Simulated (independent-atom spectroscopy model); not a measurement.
# MnCuO2: what X-rays and electrons would show

Aim: from the formula and density of MnCuO2, work out its thin-foil X-ray spectrum, its electron mean free paths, its core-loss edges and its X-ray refractive index.

A COD entry behind a cell of this session may itself be a prediction, so a difference from it is no test against experiment.

Program: independent-atom spectroscopy model, version 2. Model: independent atoms, textbook formulas over atomic cross sections; no chemical shifts or fine structure; level and line energies, yields and scattering factors come from tables. All values are calculated, but those marked as tabulated.

## Step 1: The sample

* formula: MnCuO2
* density: 5.49 g/cm³ (from a deposited cell)
* molar mass: 150.48 g/mol
* atoms per volume: 87.9 per nm³

| element | atoms (%) | mass (%) |
| --- | --- | --- |
| Mn | 25.0 | 36.5 |
| Cu | 25.0 | 42.2 |
| O | 50.0 | 21.3 |

## Step 2: Thin-foil X-ray spectrum

Model: thin-foil X-ray emission: photons = atoms x relativistic binary-encounter-Bethe cross section (averaged denominator) with Coster-Kronig feeding x tabulated yield and branching; no absorption or detector response; main K, L (from Ca) and M (from Gd) lines over 0.5 percent, close pairs merged.

Settings:

```json
{
  "elements": ["Mn", "Cu", "O"],
  "counts": [1, 1, 2],
  "density": 5.49,
  "beam_energy": 200.0,
  "range_end": 10
}
```

Units: density in g/cm³, beam_energy in keV, range_end in keV.

Result record (digits trimmed):

```text
{
  "status": "converged",
  "line_element": ["O", "Mn", "Mn", "Mn", "Mn", "Mn", "Cu", "Cu", "Cu", "Cu", "Cu", "Mn", "Mn", "Cu", "Cu"],
  "line_name": ["Ka1+2", "Ll", "Ln", "La1+2", "Lb1", "Lb3+4", "Ll", "Ln", "La1+2", "Lb1", "Lb3+4", "Ka1+2", "Kb1+3", "Ka1+2", "Kb1+3"],
  "line_energy [keV]": [0.5249, 0.5564, 0.5675, 0.637, 0.6481, 0.7204, 0.8113, 0.8312, 0.9295, 0.9494, 1.0225, 5.895, 6.4904, 8.0411, 8.9053],
  "line_intensity [% of strongest]": [99.818, 8.4367, 2.4581, 63.153, 19.533, 3.8499, 6.0271, 1.4177, 96.893, 24.9, 4.8938, 100.0, 13.389, 92.529, 12.385]
}
```

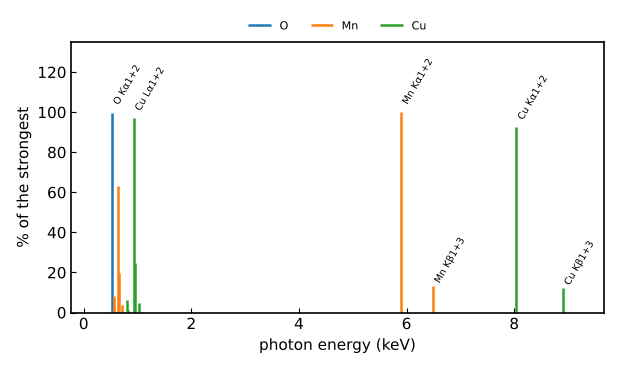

Stick spectrum (EDX); heights are relative areas.

## Step 3: Electron mean free paths

Model: electron mean free paths: inelastic by TPP-2M with the stated gap parameter, elastic and transport from Dirac partial-wave cross sections of free atoms, attenuation length as the inelastic path times 1 - 0.738 albedo.

Settings:

```json
{
  "elements": ["Mn", "Cu", "O"],
  "counts": [1, 1, 2],
  "density": 5.49,
  "electron_energy": [100.0, 137.0, 171.0, 200.0, 500.0, 700.0, 1000.0, 3000.0],
  "valence_electrons": 30,
  "tpp_gap_parameter": 0.0
}
```

Units: density in g/cm³, electron_energy in eV, tpp_gap_parameter in eV.

Result record (digits trimmed):

```text
{
  "status": "converged",
  "inelastic [nm]": [0.52716, 0.57529, 0.62842, 0.67627, 1.1744, 1.4882, 1.9364, 4.5932],
  "elastic [nm]": [0.34529, 0.38659, 0.4172, 0.43954, 0.70971, 0.86188, 1.0658, 2.1594],
  "transport [nm]": [0.61597, 0.77155, 0.89332, 0.98498, 2.5336, 3.8589, 6.2138, 31.021],
  "albedo": [0.46115, 0.42714, 0.41296, 0.40709, 0.31673, 0.27831, 0.23759, 0.12897],
  "attenuation_length [nm]": [0.34775, 0.39394, 0.4369, 0.4731, 0.89992, 1.1825, 1.5968, 4.156],
  "plasmon_energy [eV]": 30.13
}
```

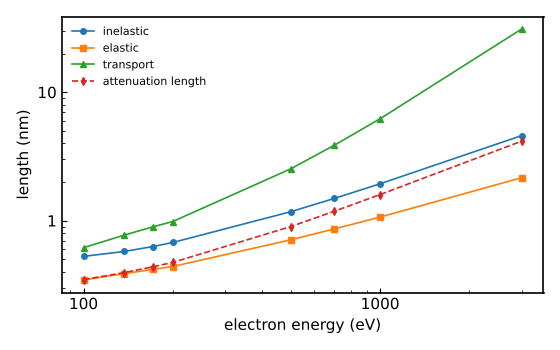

Mean free paths and the attenuation length against electron energy.

## Step 4: Core-loss edges

Model: core-loss signal of a thin specimen = atoms x partial cross section (first Born, Dirac-Hartree-Slater continuum), each subshell from its own tabulated edge; single scattering, no white lines; K, p, d and f edges from 35 to 3200 eV, the lower partner alone where a pair is split widely.

Settings:

```json
{
  "elements": ["Mn", "Cu", "O"],
  "counts": [1, 1, 2],
  "density": 5.49,
  "beam_energy": 200,
  "collection_angle": 20,
  "window": 50
}
```

Units: density in g/cm³, beam_energy in keV, collection_angle in mrad, window in eV.

Result record (digits trimmed):

```text
{
  "status": "converged",
  "edge_element": ["Mn", "Cu", "O", "Mn", "Cu"],
  "edge_name": ["M23", "M23", "K", "L23", "L3"],
  "edge_energy [eV]": [47.2, 75.1, 532.0, 638.7, 932.7],
  "edge_cross_section [b]": [32622.0, 19543.0, 991.85, 2115.8, 631.38],
  "edge_signal [% of strongest]": [100.0, 59.908, 6.0809, 6.4859, 1.9354]
}
```

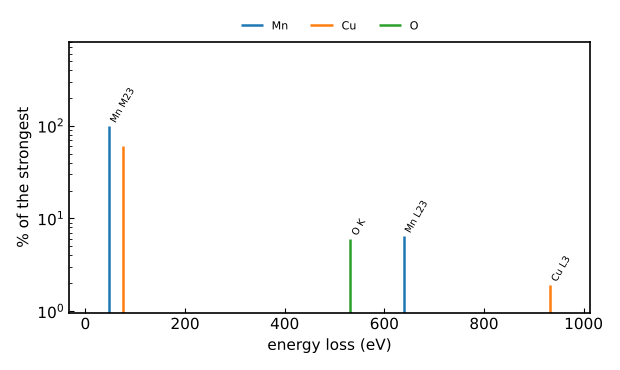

Stick spectrum (EELS); heights are relative areas.

## Step 5: X-ray refractive index

Model: refractive index n = 1 - delta + i beta from Henke atomic scattering factors, independent atoms (rough under about 100 eV); 1/e length of the intensity, critical angle sqrt(2 delta) where beta is under 0.3 delta.

Settings:

```json
{
  "elements": ["Mn", "Cu", "O"],
  "counts": [1, 1, 2],
  "density": 5.49,
  "photon_energy": [67.9, 91.84, 277.0, 524.9, 1253.6, 1486.7, 2860.0, 5780.0, 9251.7, 17479.3]
}
```

Units: density in g/cm³, photon_energy in eV.

Result record (digits trimmed):

```text
{
  "status": "converged",
  "delta": [0.081454, 0.049642, 0.0089128, 0.0021832, 0.00062946, 0.00047087, 0.00012997, 3.0546e-05, 1.1891e-05, 3.5057e-06],
  "beta": [0.066845, 0.034531, 0.0029482, 0.00042859, 0.00022269, 0.00012269, 1.1451e-05, 8.2726e-07, 1.0612e-06, 1.0048e-07],
  "attenuation_length [um]": [0.021738, 0.031111, 0.12081, 0.43857, 0.35343, 0.5409, 3.0127, 20.634, 10.049, 56.175],
  "critical_angle [deg]": ["-", "-", "-", 3.786, "-", 1.7583, 0.92376, 0.44783, 0.27942, 0.15171],
  "electron_density [1/A^3]": 1.538
}
```

As a table, with the wavelength and the ratio β/δ:

| energy (eV) | λ (nm) | δ | β | β/δ | 1/e length (μm) |
| --- | --- | --- | --- | --- | --- |
| 67.900 | 18.26 | 0.0815 | 0.0668 | 0.82 | 0.0217 |
| 91.840 | 13.50 | 0.0496 | 0.0345 | 0.70 | 0.0311 |
| 277.00 | 4.476 | 0.00891 | 0.00295 | 0.33 | 0.121 |
| 524.90 | 2.362 | 0.00218 | 4.29e-04 | 0.20 | 0.439 |
| 1253.6 | 0.9890 | 6.29e-04 | 2.23e-04 | 0.35 | 0.353 |
| 1486.7 | 0.8340 | 4.71e-04 | 1.23e-04 | 0.26 | 0.541 |
| 2860.0 | 0.4335 | 1.30e-04 | 1.15e-05 | 0.088 | 3.01 |
| 5780.0 | 0.2145 | 3.05e-05 | 8.27e-07 | 0.027 | 20.6 |
| 9251.7 | 0.1340 | 1.19e-05 | 1.06e-06 | 0.089 | 10.0 |
| 17479 | 0.07093 | 3.51e-06 | 1.00e-07 | 0.029 | 56.2 |

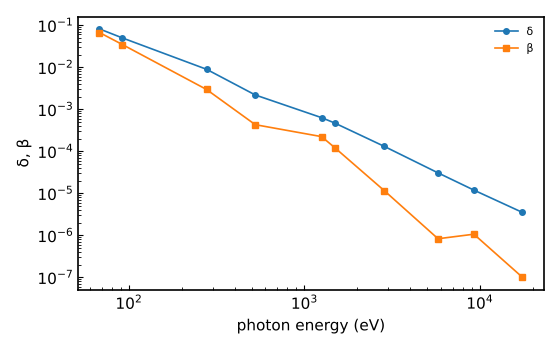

δ and β at the energies asked; the lines only join the points, and edges between them don't show.

## Step 6: Summary of results

```
                    quantity                value
    strongest thin-foil line  Mn Kα1+2, 5.895 keV
   inelastic path at 1000 eV              1.94 nm
    attenuation length there              1.60 nm
free-electron plasmon energy              30.1 eV
         strongest loss edge     Mn M23, 47.20 eV
            δ, β at 17479 eV   3.51e-06, 1.00e-07
      1/e length at 17479 eV              56.2 μm
        critical angle there               0.152°
```

The strongest feature of the thin-foil spectrum is Mn Kα1+2 at 5.895 keV. With 25 % of the atoms, Cu carries 43 % of the listed signal. O Kα1+2 follows closely at 100 %. O Kα1+2 and Mn Lα1+2 lie only 110 eV apart and may overlap, as may others. At 1000 eV, 95 % of a signal at normal exit comes from the top 4.8 nm (three attenuation lengths). Above that the inelastic path grows about as energy to the power 0.79. With the gap parameter at zero the paths are too short if the compound is an insulator. In the loss spectrum the strongest is Mn M23 at 47.20 eV; Mn gives 61 % of the summed signal with 25 % of the atoms. β rises between 5780 and 9252 eV, so an absorption edge lies between them. Bonding is absent from the model, so shifts and fine structure near edges are missing.
